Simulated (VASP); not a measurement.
# Vibrational modes of CsCdCl₃

CsCdCl₃ in the cubic space group Pm3̄m; a = 5.124 Å. The arrows show how the atoms move in three of the vibrations at the zone centre; half a period later all arrows turn round. Modes computed with LDA in VASP (8 × 8 × 8 k-points), at the computed lattice constants.

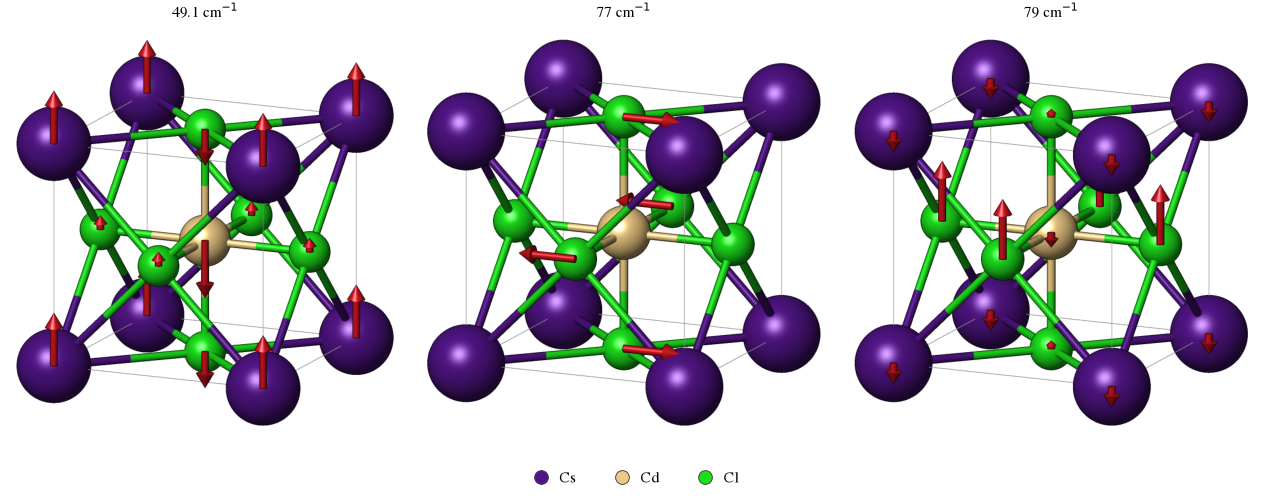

- The mode at 49.1 cm⁻¹ is threefold, so the motion can also point elsewhere; in it Cs has 46 % of the kinetic energy.
- The mode at 77 cm⁻¹ is threefold, so the motion can also point elsewhere; in it only Cl atoms move. It absorbs no infrared light.
- The mode at 79 cm⁻¹ is threefold, so the motion can also point elsewhere; in it Cl has 76 % of the kinetic energy.
- The electric field that a polar vibration sets up near the zone centre splits off a longitudinal mode at a higher frequency, which isn't drawn here.

Run time: 6.7 min on 8 MPI ranks of Intel Xeon Platinum 8559C (Emerald Rapids), shared host (VASP, DFPT phonons and dielectric response, LDA, CsCdCl3, 5 atoms, k-mesh 8×8×8, cutoff 500 eV).
